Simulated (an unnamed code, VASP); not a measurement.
# Cross-check of AlP between VASP and the unnamed code

One calculation is typed for both programs; each brings its own data sets and cutoff. How far apart do they land?

Program: the unnamed code. Level of theory: plane waves, with VASP 6.6.1 beside it; zone-centre phonons at LDA. Results are calculated unless marked as measured.

### Step 1. Starting point

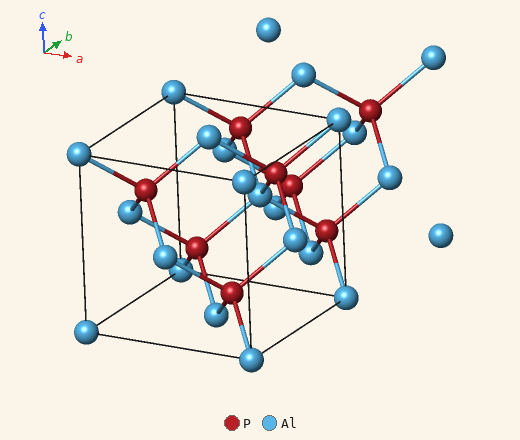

The starting structure, seen slightly off an axis (phosphorus red, aluminium blue). 1×2×1 cells are drawn. This picture shows the conventional cell, with its axes. Bonds to atoms that aren't drawn are left out. Some periodic images of atoms are drawn too.

As a file:

```xyz
2
Lattice="0.0000 2.7175 2.7175 2.7175 0.0000 2.7175 2.7175 2.7175 0.0000" Properties=species:S:1:pos:R:3 pbc="T T T"
P     1.3587    1.3587    1.3587
Al    0.0000    0.0000    0.0000
```

### Step 2. VASP: zone-centre phonons, LDA

Second derivatives magnify differences that forces hide, and they need a tight electronic threshold.

Lines of VASP's logs that name or quote its potential files are left out.

Input file INCAR:

```
SYSTEM = AlP
PREC = Accurate
ENCUT = 450
EDIFF = 1E-08
NELM = 100
ISMEAR = 0
SIGMA = 0.03
LREAL = .FALSE.
ALGO = Normal
GGA = CA
NBANDS = 10
LORBIT = 11
LWAVE = .FALSE.
LCHARG = .FALSE.
KPAR = 8
IBRION = 6
NFREE = 2
POTIM = 0.015
NSW = 1
ISIF = 2
```

Input file POSCAR:

```
AlP
1.0
    0.0000000000      2.7174794121      2.7174794121
    2.7174794121      0.0000000000      2.7174794121
    2.7174794121      2.7174794121      0.0000000000
P Al
1 1
Direct
    0.2500000000      0.2500000000      0.2500000000
    0.0000000000      0.0000000000      0.0000000000
```

Input file KPOINTS:

```
Automatic mesh
0
Gamma
10 10 10
0 0 0
```

PAW data sets: P and Al (LDA family, release 64).

Launch:

```console
mpirun -np 8 vasp_std
```

Numbers of over 12 decimals in the logs are rounded to 6 here.

Log:

```text
[banner, memory and clock lines left out]
running    8 mpi-ranks, on    1 nodes
 distrk:  each k-point on    1 cores,    8 groups
 distr:  one band on    1 cores,    1 groups

 POSCAR found type information on POSCAR P Al
 POSCAR found :  2 types and       2 ions
|                                                                             |
|           W    W    AA    RRRRR   N    N  II  N    N   GGGG   !!!           |
|           W    W   A  A   R    R  NN   N  II  NN   N  G    G  !!!           |
|           W    W  A    A  R    R  N N  N  II  N N  N  G       !!!           |
|           W WW W  AAAAAA  RRRRR   N  N N  II  N  N N  G  GGG   !            |
|           WW  WW  A    A  R   R   N   NN  II  N   NN  G    G                |
|           W    W  A    A  R    R  N    N  II  N    N   GGGG   !!!           |
|                                                                             |
|     For optimal performance we recommend to set                             |
|       NCORE = 2 up to number-of-cores-per-socket                            |
|     NCORE specifies how many cores store one orbital (NPAR=cpu/NCORE).      |
|     This setting can greatly improve the performance of VASP for DFT.       |
|     The default, NCORE=1 might be grossly inefficient on modern             |
|     multi-core architectures or massively parallel machines. Do your        |
|     Unfortunately you need to use the default for GW and RPA                |
|     calculations (for HF NCORE is supported but not extensively tested      |
|     yet).                                                                   |
|                                                                             |

 LDA part: xc-table for (Slater(with rela. corr.)+CA(PZ))
 , standard interpolation
 POSCAR, INCAR and KPOINTS ok, starting setup
 FFT: planning ... GRIDC
 FFT: planning ... GRID_SOFT
 FFT: planning ... GRID
 WAVECAR not read
 entering main loop
       N       E                     dE             d eps       ncg     rms          rms(c)
DAV:   1     0.937011397117E+01    0.93701E+01   -0.29383E+03   948   0.542E+02
DAV:   2    -0.111406754648E+02   -0.20511E+02   -0.19594E+02  1296   0.885E+01
DAV:   3    -0.118455897473E+02   -0.70491E+00   -0.70411E+00  1228   0.168E+01
DAV:   4    -0.118499351088E+02   -0.43454E-02   -0.43451E-02  1170   0.154E+00
DAV:   5    -0.118499884844E+02   -0.53376E-04   -0.53375E-04  1178   0.156E-01    0.470E+00
DAV:   6    -0.114840545879E+02    0.36593E+00   -0.72987E-01  1068   0.336E+00    0.293E+00
DAV:   7    -0.114184210583E+02    0.65634E-01   -0.23239E-01  1172   0.204E+00    0.146E+00
DAV:   8    -0.114133603075E+02    0.50608E-02   -0.17855E-02  1000   0.660E-01    0.187E-01
DAV:   9    -0.114131971932E+02    0.16311E-03   -0.11871E-03  1034   0.185E-01    0.578E-02
DAV:  10    -0.114132104866E+02   -0.13293E-04   -0.41976E-05  1102   0.365E-02    0.177E-02
DAV:  11    -0.114132125754E+02   -0.20888E-05   -0.45477E-06  1130   0.123E-02    0.131E-02
DAV:  12    -0.114132123408E+02    0.23458E-06   -0.15228E-06  1034   0.532E-03    0.233E-03
DAV:  13    -0.114132123326E+02    0.82329E-08   -0.56013E-08  1060   0.137E-03
   1 F= -.11413212E+02 E0= -.11413212E+02  d E =-.114444E-12
[...]
2 F= -.11412056E+02 E0= -.11412056E+02  d E =-.387136E-21
[...]
3 F= -.11412056E+02 E0= -.11412056E+02  d E =-.388105E-21
[...]
4 F= -.11412055E+02 E0= -.11412055E+02  d E =-.387598E-21
 Finite differences progress:
  Degree of freedom:   2/  2
  Displacement:        1/  2
  Total:               3/  4
 bond charge predicted
       N       E                     dE             d eps       ncg     rms          rms(c)
DAV:   1    -0.114118973634E+02    0.15813E-03   -0.57587E-02  3436   0.149E+00    0.137E-01
DAV:   2    -0.114120774102E+02   -0.18005E-03   -0.21934E-03  4142   0.306E-01    0.597E-02
DAV:   3    -0.114120556124E+02    0.21798E-04   -0.74923E-05  3914   0.560E-02    0.260E-02
DAV:   4    -0.114120555745E+02    0.37883E-07   -0.17271E-05  3912   0.253E-02    0.805E-03
DAV:   5    -0.114120555169E+02    0.57534E-07   -0.14634E-06  3944   0.745E-03    0.385E-03
DAV:   6    -0.114120554954E+02    0.21500E-07   -0.22293E-07  4008   0.280E-03    0.104E-03
DAV:   7    -0.114120554951E+02    0.34640E-09   -0.19101E-08  2336   0.848E-04
   5 F= -.11412055E+02 E0= -.11412055E+02  d E =-.386772E-21
 Finite differences progress:
  Degree of freedom:   2/  2
  Displacement:        2/  2
  Total:               4/  4
```

From OUTCAR (step 2):

```text
ion  position               nearest neighbor table
   1  0.250  0.250  0.250-   2 2.35   2 2.35   2 2.35   2 2.35
   2  0.000  0.000  0.000-   1 2.35   1 2.35   1 2.35   1 2.35

  LATTYP: Found a face centered cubic cell.
 ALAT       =     5.4349588242

 Subroutine GETGRP returns: Found 24 space group operations
 (whereof 24 operations were pure point group operations)

The static configuration has the point symmetry T_d .

 Found     47 irreducible k-points:

   k-points           NKPTS =     47   k-points in BZ     NKDIM =     47   number of bands    NBANDS=     10

   dimension x,y,z NGX =    28 NGY =   28 NGZ =   28
   dimension x,y,z NGXF=    56 NGYF=   56 NGZF=   56

   ENCUT  =  450.0 eV  33.07 Ry    5.75 a.u.   6.65  6.65  6.65*2*pi/ulx,y,z

   NELECT =       8.0000    total number of electrons

 k-points in reciprocal lattice and weights: Automatic mesh
   0.00000000  0.00000000  0.00000000       0.001
   0.10000000  0.00000000  0.00000000       0.008
   0.20000000  0.00000000  0.00000000       0.008
   0.30000000  0.00000000  0.00000000       0.008
   0.40000000  0.00000000  0.00000000       0.008
   0.50000000  0.00000000  0.00000000       0.004
   0.10000000  0.10000000  0.00000000       0.006
   0.20000000  0.10000000  0.00000000       0.024
   0.30000000  0.10000000  0.00000000       0.024
[...]
-0.30000000  0.40000000  0.20000000       0.024
  -0.30000000  0.50000000  0.20000000       0.012

 average (electrostatic) potential at core
       1 -83.6274       2 -73.1276

 E-fermi :   4.8043

 k-point     1 :       0.0000    0.0000    0.0000
  band No.  band energies     occupation
      1      -7.0076      2.00000
      2       4.5353      2.00000
      3       4.5776      2.00000
      4       4.6186      2.00000
      5       7.8138      0.00000
      6       9.0543      0.00000
      7       9.0689      0.00000
      8       9.0851      0.00000
      9      13.4058      0.00000
    ...

 k-point     2 :       0.1000    0.0000    0.0000
  band No.  band energies     occupation
      1      -6.8946      2.00000
      2       3.7214      2.00000
      3       4.4352      2.00000
      4       4.4911      2.00000
      5       8.2070      0.00000
      6       9.2525      0.00000
      7       9.2810      0.00000
      8       9.3426      0.00000
      9      13.0265      0.00000
    ...

 k-point     3 :       0.2000    0.0000    0.0000
  band No.  band energies     occupation
      1      -6.5676      2.00000
      2       2.1494      2.00000
      3       4.2089      2.00000
      4       4.2635      2.00000
      5       8.0018      0.00000
      6       9.5757      0.00000
      7       9.6209      0.00000
      8      10.6964      0.00000
      9      12.7026      0.00000
    ...

  Total       -0.0004400      0.0027342      0.0027342      0.0000000     -0.1300446      0.0000000
  in kB       -0.0175658      0.1091490      0.1091490      0.0000000     -5.1912763      0.0000000
  external PRESSURE =       0.0669107 kB  Pullay stress =       0.0000000 kB

  energy-cutoff  :      450.00
  volume of cell :       40.14
      direct lattice vectors                 reciprocal lattice vectors
     0.000000000  2.717479412  2.717479412    -0.183994034  0.183994034  0.183994034
     2.717479412  0.000000000  2.717479412     0.183994034 -0.183994034  0.183994034
     2.717479412  2.717479412  0.000000000     0.183994034  0.183994034 -0.183994034

 POSITION                                       TOTAL-FORCE (eV/Angst)
 -----------------------------------------------------------------------------------
      1.35874      1.35874      1.35874        -0.154232      0.000000      0.000000
     -0.01500      0.00000      0.00000         0.154232      0.000000      0.000000
 -----------------------------------------------------------------------------------
    total drift:                                0.000014     -0.000000     -0.000000

  FREE ENERGIE OF THE ION-ELECTRON SYSTEM (eV)
  ---------------------------------------------------
  free  energy   TOTEN  =       -11.4120554951 eV

  energy  without entropy=      -11.4120554951  energy(sigma->0) =      -11.41205550

 Eigenvectors and eigenvalues of the dynamical matrix
 ----------------------------------------------------

   1 f  =   13.201261 THz    82.945968 2PiTHz  440.346661 cm-1    54.596003 meV
             X         Y         Z           dx          dy          dz
      1.358740  1.358740  1.358740     0.000000    0.682317    0.000000
      0.000000  0.000000  0.000000     0.000000   -0.731056    0.000000

   2 f  =   13.201261 THz    82.945968 2PiTHz  440.346661 cm-1    54.596003 meV
             X         Y         Z           dx          dy          dz
      1.358740  1.358740  1.358740    -0.682317    0.000000    0.000000
      0.000000  0.000000  0.000000     0.731056    0.000000    0.000000

   3 f  =   13.201261 THz    82.945968 2PiTHz  440.346661 cm-1    54.596003 meV
             X         Y         Z           dx          dy          dz
      1.358740  1.358740  1.358740     0.000000    0.000000   -0.682317
      0.000000  0.000000  0.000000     0.000000    0.000000    0.731056

   4 f/i=    0.000079 THz     0.000497 2PiTHz    0.002638 cm-1     0.000327 meV
             X         Y         Z           dx          dy          dz
      1.358740  1.358740  1.358740     0.731056    0.000000    0.000000
      0.000000  0.000000  0.000000     0.682317    0.000000    0.000000

   5 f/i=    0.000079 THz     0.000497 2PiTHz    0.002638 cm-1     0.000327 meV
             X         Y         Z           dx          dy          dz
      1.358740  1.358740  1.358740     0.000000   -0.731056    0.000000
      0.000000  0.000000  0.000000     0.000000   -0.682317    0.000000

   6 f/i=    0.000079 THz     0.000497 2PiTHz    0.002638 cm-1     0.000327 meV
             X         Y         Z           dx          dy          dz
      1.358740  1.358740  1.358740     0.000000    0.000000    0.731056
      0.000000  0.000000  0.000000     0.000000    0.000000    0.682317

 ELASTIC MODULI CONTR FROM IONIC RELAXATION (kBar)
 Direction    XX          YY          ZZ          XY          YZ          ZX
 --------------------------------------------------------------------------------
 XX          -0.0000     -0.0000     -0.0000      0.0000      0.0000     -0.0000
 YY          -0.0000     -0.0000     -0.0000      0.0000      0.0000     -0.0000
 ZZ          -0.0000     -0.0000     -0.0000      0.0000      0.0000     -0.0000
 XY           0.0000      0.0000      0.0000   -291.6255     -0.0000     -0.0000
 YZ           0.0000      0.0000      0.0000     -0.0000   -291.6255      0.0000
 ZX          -0.0000     -0.0000     -0.0000     -0.0000      0.0000   -291.6255
 --------------------------------------------------------------------------------

 total charge
# of ion       s       p       d       tot
------------------------------------------
    1        1.015   1.602   0.000   2.617
    2        0.404   0.399   0.000   0.803
--------------------------------------------------
tot          1.419   2.001   0.000   3.420

[... 3 further parts left out ...]
```

CONTCAR:

```
AlP
   1.00000000000000
     0.0000000000000000    2.7174794120999999    2.7174794120999999
     2.7174794120999999    0.0000000000000000    2.7174794120999999
     2.7174794120999999    2.7174794120999999    0.0000000000000000
  P               Al
     1     1
Direct
     0.2500000000000000    0.2500000000000000    0.2500000000000000
     0.0027599105136197   -0.0027599105136197   -0.0027599105136197
```

### Step 3. The unnamed code: zone-centre phonons, LDA

The unnamed code runs on its default PAW (the set named soft_2) files.

The same cell, functional (in two slightly different forms), mesh and smearing now go to the unnamed code, which takes its cutoff from its data sets.

Input file input.yaml:

```yaml
crystal:
  lattice:
    - [0.0, 2.7174794121, 2.7174794121]
    - [2.7174794121, 0.0, 2.7174794121]
    - [2.7174794121, 2.7174794121, 0.0]
  atoms:
    - { symbol: P, position: [0.25, 0.25, 0.25] }
    - { symbol: Al, position: [0.0, 0.0, 0.0] }
hamiltonian:
  xc: lda
  pseudopotentials: { kind: paw }
kpoints:
  mp_grid: { grid: [10, 10, 10] }
scf:
  occupations: { method: gaussian, width: 0.03 }
phonons:
  method: dfpt
  qpoints: [[0, 0, 0]]
```

Launch:

```console
dft run input.yaml --threads 4 --pin off --max-ram 9216MiB --backend cpu --events-out ev --progress --plain --runs-dir out
```

Log:

```text
zone centre: on kpoints.mp_grid the ground state, and the responses unless they are solved on pairs of k-points, stand on 102 of the mesh's 1000 k-points, reduced under 8 symmetry operations, with k and −k counted as one. Each operation leaves every solved displacement unchanged or reverses it
Engine: dft, aarch64-unknown-linux-gnu
Pseudopotentials: kind: paw
Pseudopotential: P, paw, valence charge 5, recommended cutoff 420 eV (normal), P.paw
Pseudopotential: Al, paw, valence charge 3, recommended cutoff 420 eV (normal), Al.paw
Functional definition: SPW92
  exchange = slater_x
  correlation = pw_c
Crystal: 2 atoms, lattice volume = 40.136 Å³
Basis set: ecut = 420 eV, 749 PW (Γ), exchange–correlation on 54×54×54 points (8 copies of the dense FFT grid, shifted against one another)
Bands: 8, of which v1, the nominal top of the filled ones, is band 4 counted from 1 (3 counted from 0)
Symmetry: 24 space group operations
k-points: 102 of 1000 (irreducible under 8 space group operations, time reversal used)
Non-local potential: P, projectors of the file, l = 0: 2, l = 1: 2, l = 2: 2
Non-local potential: Al, projectors of the file, l = 0: 2, l = 1: 2, l = 2: 1
PAW form: soft (Blöchl's): semilocal exchange-correlation on the pseudo side does not see the compensation charge
PAW frozen core: P, regenerated for the run's functional, and the local potential with it (the file was generated under x = pbe(κ = 0.804, μ = 0.219515), c = pbe(β = 0.066725))
PAW frozen core: Al, regenerated for the run's functional, and the local potential with it (the file was generated under x = pbe(κ = 0.804, μ = 0.219515), c = pbe(β = 0.066725))
PAW one-centre angular grid: P, 110 points (default); XC on 64 Gauss nodes
PAW one-centre angular grid: Al, 110 points (default); XC on 64 Gauss nodes
Initial density: superposition of atomic densities (neutral atoms: chi_scale 0, normalization atom), corrected by the library's trained network
Initial wavefunctions: pseudopotential atomic-orbital guess
Functional: x = slater, c = lda
SCF iter   1: F=—  HF=-1240.044642 eV  |F-HF|=—  |Δ(HF+E_count)|=         —  Δρ=4.32e-3  dr2=7.45e-3  ethr=1.77e-3  ⟨swp⟩=6.3  Hψ=7848  notcnv=0
preconditioner: auto → none  [insulator: Δε(μ)=1.385 eV  Ē_g=9.930 eV  σ=0.030 eV  W_gap=1.00  n_scr=8 (ndim 8)  ℏωp=16.6 eV  f_vac=0.000  D(μ)=0.00/eV (n_scr^D=0)  ε∞_Penn≈3.8]
SCF iter   2: F=—  HF=-1240.042549 eV  |F-HF|=—  |Δ(HF+E_count)|=   2.09e-3  Δρ=1.93e-3  dr2=9.05e-4  ethr=9.32e-5  ⟨swp⟩=2.6  Hψ=2234  notcnv=0
SCF iter   3: F=—  HF=-1240.042359 eV  |F-HF|=—  |Δ(HF+E_count)|=   1.89e-4  Δρ=4.88e-4  dr2=8.18e-5  ethr=1.13e-5  ⟨swp⟩=1.9  Hψ=1030  notcnv=0
SCF iter   4: F=—  HF=-1240.042347 eV  |F-HF|=—  |Δ(HF+E_count)|=   1.26e-5  Δρ=3.25e-5  dr2=3.56e-7  ethr=1.02e-6  ⟨swp⟩=2.1  Hψ=1129  notcnv=0
SCF iter   5: F=—  HF=-1240.042348 eV  |F-HF|=—  |Δ(HF+E_count)|=   8.25e-7  Δρ=6.63e-6  dr2=1.52e-8  ethr=4.45e-9  ⟨swp⟩=2.2  Hψ=1270  notcnv=0
SCF iter   6: F=—  HF=-1240.042348 eV  |F-HF|=—  |Δ(HF+E_count)|=   4.52e-9  Δρ=5.70e-7  dr2=2.17e-10  ethr=1.89e-10  ⟨swp⟩=2.4  Hψ=1231  notcnv=0
SCF iter   7: F=-1240.042348 eV  HF=-1240.042348 eV  |F-HF|=2.27e-13  |Δ(HF+E_count)|=  6.75e-11  Δρ=4.41e-8  dr2=1.07e-12  ethr=1.00e-12  ⟨swp⟩=7.2  Hψ=4897  notcnv=0
SCF 1 converged in 7 iterations: F = -1240.042348 eV  dr2 = 1.07e-12
  greatest PAW one-centre occupation: 0.778 electrons in one spin orbital (limit 2), on the P atom at site 0 (counted from 0), in its partial waves of l = 0
DFPT response loops at Γ: preconditioner auto → none (the input reference at scf.mixing.eps_inf says where Resta's filter doesn't serve); β = 0.50; Broyden in place of MSR1
SCF converged after 7 iterations
Free energy (F): -1240.042348 eV
Harris-Foulkes:  -1240.042348 eV  (|F-HF|=2.27e-13)
Internal energy: -1240.042348 eV  (E = F + TS)
E sigma→0 (E₀):  -1240.042348 eV
Fermi energy:    5.708917 eV
--- Per-component energies (eV) ---
  E_band       = 4.039713
  E_kinetic    = 94.498061
  E_local      = -83.097824  (includes V_loc(G=0)·N_el)
  E_nonlocal   = 46.739717
  E_hartree    = 24.528598
  E_xc         = -100.909651
  E_vxc        = -90.660093  (∫ρ·V_xc dr)
  E_paw        = -983.598912  (= ΣΔE_a)
  E_vpaw       = -12.497346  (= ΣTr[D̂ρ^β])
  E_aug_tail   = -0.000001  (compensation charges beyond the density's cutoff)
  E_ewald      = -238.375405
  E_core_change = 0.173068  (= ΣΔE_core)
  E_smearing   = -0.000000  (= −TS)
  E_closure    = 0.000000  (closes the sum)
  Σ components = -1240.042348   (vs F -1240.042348, Δ=0.00e0)
--- Band table (eV; the first three rows and the last of 102) ---
  k-point 0: bands = ["-6.5892", "4.9983", "4.9983", "4.9983", "8.2222", "9.4932", "9.4932", "9.4932"]
  k-point 1: bands = ["-6.4762", "4.1199", "4.8973", "4.8973", "8.6225", "9.6884", "9.6884", "9.7622"]
  k-point 2: bands = ["-6.1490", "2.5520", "4.6694", "4.6694", "8.4258", "10.0255", "10.0255", "11.1047"]
  k-point 101: bands = ["-4.1311", "-0.0463", "1.8454", "2.1624", "8.7437", "9.8742", "11.8667", "12.1260"]
--- Phonons (Γ-DFPT): 2 representative perturbations + reference, on 102 of 1000 k-points (Σ response iterations 6) ---
  k mesh reduced under 8 symmetry operations, with k and −k counted as one. Each operation leaves every solved displacement unchanged or reverses it
  ASR residual: 8.964e-6 → 0.000e0 eV/Å²; symmetrization residual: 3.898e-7 eV/Å²
  ASR residual per site (eV/Å²): 8.96e-6 2.37e-7
  Γ frequencies (cm⁻¹): 0.00 0.00 0.00 439.93 439.93 439.93
  non-analytic LO–TO correction: not included (Born effective charges unavailable; polar crystals: no LO–TO splitting at Γ)
--- Phonons (arbitrary-q DFPT): 1 explicit q-point ---
  q = [0, 0, 0] (of the zone-centre solve; hermiticity 7.60e-8, symmetrization 1.04e-15): -0.00 0.00 0.00 439.93 439.93 439.93
  sum rule: each row above includes the acoustic sum rule's correction from the zone centre's row sums; it moved no ω² by more than (0.28 cm⁻¹)²
```

It took 3 s on 4 threads of Arm Neoverse V1, shared host; peak memory 0.37 GiB; 11 s of CPU time.

Reading the cycles: dr2 is the Hartree energy of the density residual (eV), the measure of convergence; HF is the Harris–Foulkes estimate of the energy, which meets the free energy F at convergence.

### Step 4. Comparison

Known differences besides the PAW data sets themselves: the two LDA forms differ slightly; the cutoff is 420 eV in the unnamed code and 450 eV in VASP; the unnamed code makes its cores anew for this functional, VASP keeps those of its LDA data sets; VASP uses finite displacements, the unnamed code perturbation theory. Total energies have different zeros and are not compared.

The two programs side by side:

```csv
quantity,unnamed code,VASP,difference
mode 4 to 6 (cm⁻¹),439.9,440.3,-0.09 %
```

### Step 5. Further runs

An all-electron run, which needs no data sets, serves as referee.

| run | difference in mode 4 to 6 (%) |
| --- | --- |
| as above | -0.095 |
| unnamed code's all-electron LAPW method | -0.079 |

The further unnamed-code run took 19 s on 4 threads of Arm Neoverse V1, shared host.

### Step 6. Outcome

| Item | Value |
| --- | --- |
| difference in mode 4 to 6 (zone-centre phonons, LDA) | -0.095 % |

**Reading.** The difference in mode 4 to 6 is -0.095 % (zone-centre phonons, LDA), within the 3 % picked in this series as the mark of a large difference. For zone-centre phonons, LDA: no further run halves the difference in mode 4 to 6; only the unnamed code's side was varied. The all-electron run, which needs no data set, lies 0.079 % from VASP and 0.016 % from the unnamed code's PAW result, so it sides with the unnamed code. How closely two codes agree says nothing of how well the functional describes the real material.

[Lines on the potential files, build, host, timing and source positions are cut from VASP's logs without a mark.]

[Logs are printed without paths, hosts, clocks, repeated set-up lines and the standing remarks that a program may print on its own settings, such as how far it seeks lower states.]

[Hosts, paths, dates, database ids (printed as entryN), source tags and the programs' standing remarks are cut or masked in the printed files.]
